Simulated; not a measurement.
# MgO: states at the band edges and the Seebeck coefficient

MgO, hexagonal, space group P6₃mc (No. 186), with a = 3.303 Å and c = 5.022 Å. Bands from the unnamed code (PBEsol, 24 × 24 × 12 k-points) were interpolated to a fine mesh. The curves assume rigid bands and one relaxation time τ for all carriers. The cell was relaxed with the same functional.

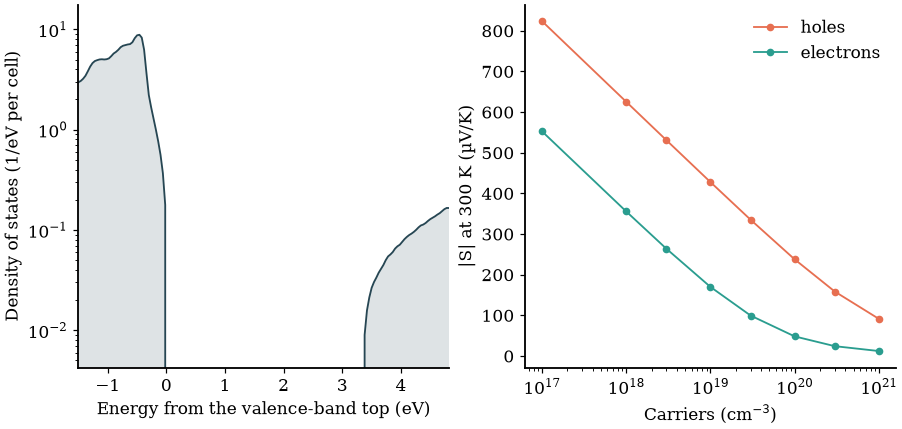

The computed gap is 3.36 eV; gaps from PBEsol are as a rule too small. Within 0.3 eV of the edges of the gap the cell has 0.27 states below and 0.0078 above, both spins counted. Where an edge holds more states, the same number of carriers leaves the Fermi level further out of the band, so |S| is larger for holes: 238 against 48 µV/K for electrons at 10²⁰ cm⁻³. This is not the usual form of MgO, which has the space group Fm3̄m.

Wall times in the study that this comes from, which may hold more runs than are used here (unnamed code, PBEsol, MgO, 4 atoms, cutoff 420 eV), all on 2 threads of Arm Neoverse V2, shared host:

| run | k-mesh | dense mesh | runs | wall time |
| --- | --- | --- | --- | --- |
| SCF | 6×6×4 | – | 1 | 0.87 s |
| cell relaxation | 9×9×6 | – | 4 | 15 to 26 s each |
| SCF, dense-mesh levels and bands, from a saved state | 9×9×6 | 24×24×12 | 1 | 21 s |
| SCF and states at listed k-points, from a saved state | 9×9×6 | – | 1 | 8.6 s |
